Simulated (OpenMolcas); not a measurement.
**Run report: Ti²⁺, multiconfigurational calculation**

Ti²⁺, among 6 point charges of −1 e at 1.79 Å, octahedron (Oh), whose field is part of the energies. Computed at this level: state-averaged SS-CASPT2, IPEA shift 0.25, imaginary shift 0.1 hartree, closed shells 3s 3p correlated, active space 2 electrons in the shell 3d, basis ANO-RCC-VDZP, DKH2 scalar Hamiltonian, spin-orbit coupling by RASSI with atomic mean-field integrals (OpenMolcas).

### Input
```
&GATEWAY
Coord
1

Ti 0.0 0.0 0.0
Basis=ANO-RCC-VDZP
Group=XYZ
NoMove
AngMom=0.0 0.0 0.0
AMFI
XField
3 Angstrom 0
1.790000 0.000000 0.000000 -1.000000
0.000000 1.790000 0.000000 -1.000000
0.000000 0.000000 1.790000 -1.000000
&SEWARD
&RASSCF
FileOrb=start.orb
Symmetry=1
Spin=3
nActEl=2 0 0
Inactive=3 6
Ras2=5 0
CIRoot=10 10 1
SDav=10
CIMx=300
Iter=120 100
PrWF=0.3
OrbListing=Nothing
MaxOrb=0
>>> COPY $Project.JobIph JOB001
&RASSCF
FileOrb=start.orb
Symmetry=1
Spin=1
nActEl=2 0 0
Inactive=3 6
Ras2=5 0
CIRoot=15 15 1
SDav=15
CIMx=300
Iter=120 100
PrWF=0.3
OrbListing=Nothing
MaxOrb=0
>>> COPY $Project.JobIph JOB002
&RASSI
NrOfJobIphs=2 10 15
1 2 3 4 5 6 7 8 9 10
1 2 3 4 5 6 7 8 9 10 11 12 13 14 15
IphNames
JOB001
JOB002
EJob
SpinOrbit
DIPRint=1.0
SOCoupling=1000.0
Subsets=2
Property=9
'ANGMOM' 1 'ANGMOM' 2 'ANGMOM' 3 'MLTPL  1' 1 'MLTPL  1' 2 'MLTPL  1' 3
'AMFI' 1 'AMFI' 2 'AMFI' 3
SOProperty=3
'ANGMOM' 1 'ANGMOM' 2 'ANGMOM' 3
>>> COPY JOB001 $Project.JobIph
&CASPT2
Multistate=10 1 2 3 4 5 6 7 8 9 10
NoMult
Frozen=2 3
IPEA=0.25
Imaginary=0.1
MaxIter=60
WThr=0.0 0.3 0.05
PrWF=0.5
NoMix
>>> COPY JOB002 $Project.JobIph
&CASPT2
Multistate=15 1 2 3 4 5 6 7 8 9 10 11 12 13 14 15
NoMult
Frozen=2 3
IPEA=0.25
Imaginary=0.1
MaxIter=60
WThr=0.0 0.3 0.05
PrWF=0.5
NoMix
```

The file start.orb holds starting orbitals from an earlier step. A driver script formed the levels outside the program, from RASSI's spin-orbit matrix and the CASPT2 energies (for multi-state variants, the effective Hamiltonian), averaged over the components of each term or state. The log and the time are those of the CASPT2 step.

Hardware: 1 thread of Intel Xeon (Granite Rapids), 64 GiB of memory available, shared host.

Run as:
```bash
OMP_NUM_THREADS=1 MOLCAS_MEM=1689 MOLCAS_PROJECT=a pymolcas a.inp > a.log  # once for each step of the input, in one work folder
```

### Output (extracts)
```
--- CASPT2 ---
Orbital specifications:
      -----------------------

      Symmetry species                           1   2
                                                ag  au
      Frozen orbitals                            2   3
      Inactive orbitals                          1   3
      Active orbitals                            5   0
      Secondary orbitals                         7  13
      Deleted orbitals                           0   0
      Number of basis functions                 15  19
Type of calculation                        SS-CASPT2
      Fock operator                              state-specific
      IPEA shift                                 0.25
      Real shift                                 0.00
      Imaginary shift                            0.10
      The input orbitals will be transformed to quasi-canonical
Reference energy:        -855.6526653342
      E2 (Non-variational):      -0.2378220099
      Shift correction:          -0.0001589315
      E2 (Variational):          -0.2379809414
      Total energy:            -855.8906462756
      Residual norm:              0.0000007095
      Reference weight:           0.95049
      Contributions to the CASPT2 correlation energy
      Active & Virtual Only:         -0.0077741931
      One Inactive Excited:          -0.0766735698
      Two Inactive Excited:          -0.1533742469
Reference energy:        -855.6526653342
      E2 (Non-variational):      -0.2372284124
      Shift correction:          -0.0001553789
      E2 (Variational):          -0.2373837913
      Total energy:            -855.8900491255
      Residual norm:              0.0000007292
      Reference weight:           0.95085
      Contributions to the CASPT2 correlation energy
      Active & Virtual Only:         -0.0077023110
      One Inactive Excited:          -0.0762149653
      Two Inactive Excited:          -0.1533111360
::    CASPT2 Root  1     Total energy:   -855.89064628
::    CASPT2 Root  2     Total energy:   -855.89004913
::    CASPT2 Root  3     Total energy:   -855.89004936
::    CASPT2 Root  4     Total energy:   -855.84695162
::    CASPT2 Root  5     Total energy:   -855.84696803
::    CASPT2 Root  6     Total energy:   -855.84617434
::    CASPT2 Root  7     Total energy:   -855.79508215
::    CASPT2 Root  8     Total energy:   -855.80662361
::    CASPT2 Root  9     Total energy:   -855.80661917
::    CASPT2 Root 10     Total energy:   -855.80613849
--- CASPT2 ---
Orbital specifications:
      -----------------------

      Symmetry species                           1   2
                                                ag  au
      Frozen orbitals                            2   3
      Inactive orbitals                          1   3
      Active orbitals                            5   0
      Secondary orbitals                         7  13
      Deleted orbitals                           0   0
      Number of basis functions                 15  19
Type of calculation                        SS-CASPT2
      Fock operator                              state-specific
      IPEA shift                                 0.25
      Real shift                                 0.00
      Imaginary shift                            0.10
      The input orbitals will be transformed to quasi-canonical
Reference energy:        -855.6024323887
      E2 (Non-variational):      -0.2472202689
      Shift correction:          -0.0002292506
      E2 (Variational):          -0.2474495195
      Total energy:            -855.8498819082
      Residual norm:              0.0000007779
      Reference weight:           0.94427
      Contributions to the CASPT2 correlation energy
      Active & Virtual Only:         -0.0138713120
      One Inactive Excited:          -0.0762684262
      Two Inactive Excited:          -0.1570805307
Reference energy:        -855.6024323887
      E2 (Non-variational):      -0.2471953023
      Shift correction:          -0.0002378893
      E2 (Variational):          -0.2474331916
      Total energy:            -855.8498655803
      Residual norm:              0.0000007314
      Reference weight:           0.94427
      Contributions to the CASPT2 correlation energy
      Active & Virtual Only:         -0.0138737093
      One Inactive Excited:          -0.0762463421
      Two Inactive Excited:          -0.1570752509
::    CASPT2 Root  1     Total energy:   -855.84988191
::    CASPT2 Root  2     Total energy:   -855.84986558
::    CASPT2 Root  3     Total energy:   -855.85043493
::    CASPT2 Root  4     Total energy:   -855.84695799
::    CASPT2 Root  5     Total energy:   -855.84696227
::    CASPT2 Root  6     Total energy:   -855.80959010
::    CASPT2 Root  7     Total energy:   -855.79696397
::    CASPT2 Root  8     Total energy:   -855.79711290
::    CASPT2 Root  9     Total energy:   -855.79620769
::    CASPT2 Root 10     Total energy:   -855.78527074
::    CASPT2 Root 11     Total energy:   -855.78534334
::    CASPT2 Root 12     Total energy:   -855.78335253
::    CASPT2 Root 13     Total energy:   -855.74163521
::    CASPT2 Root 14     Total energy:   -855.74165864
::    CASPT2 Root 15     Total energy:   -855.68597871
```

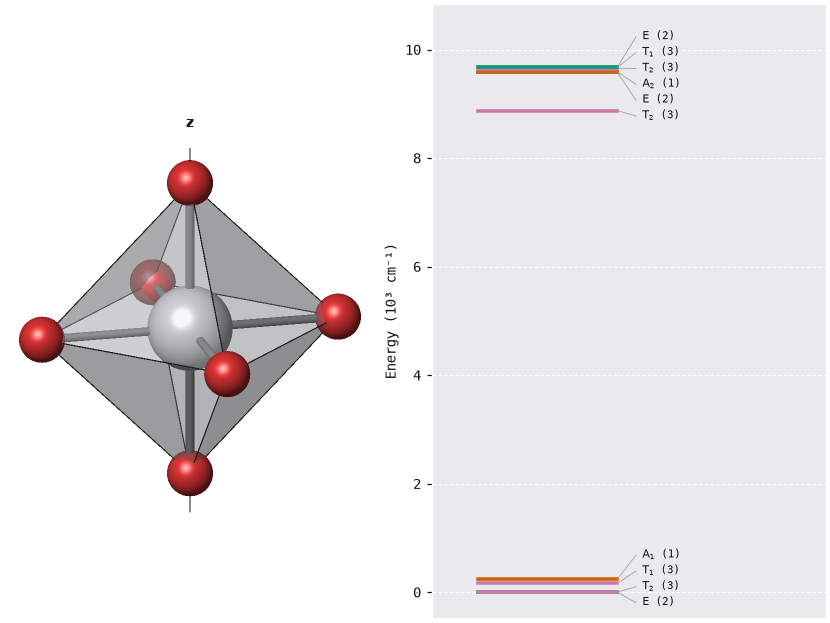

**Figure 1.** Ti²⁺ (3d²) among 6 point charges of −1 e at 1.79 Å, arranged as: octahedron (Oh), with its levels. Labels give the representation in O, Td, D4 or D3 as the site allows (double group for half-integer spin) where it could be assigned and, in brackets, the degeneracy; spin-free states, where drawn, share the zero of the spin-orbit levels. The ground level is E, doubly degenerate, 100 % from states of spin multiplicity 3. Its principal g values are all close to zero. The next level lies at 2.8 cm⁻¹ (T₂).

### Results in brief

- outcome: converged; degenerate states are split by up to 437 cm⁻¹
- energy of the lowest spin-free term: −855.89025 hartree
- energy of the lowest spin-orbit level: −855.89063 hartree
- CASPT2 correlation energy: −0.2376 hartree
- largest spread among components of a term: 436.9 cm⁻¹
- lowest reference weight: 0.926
- wall time: 1.1 s

### Notes

The components of ¹T1, which symmetry makes degenerate, are split by 437 cm⁻¹ in CASPT2, and those of 5 more by over 50 cm⁻¹. This is an artefact; the levels of such states rest on averages and are uncertain by about as much. Limits: point charges lack covalency, field too small at true ligand charges.
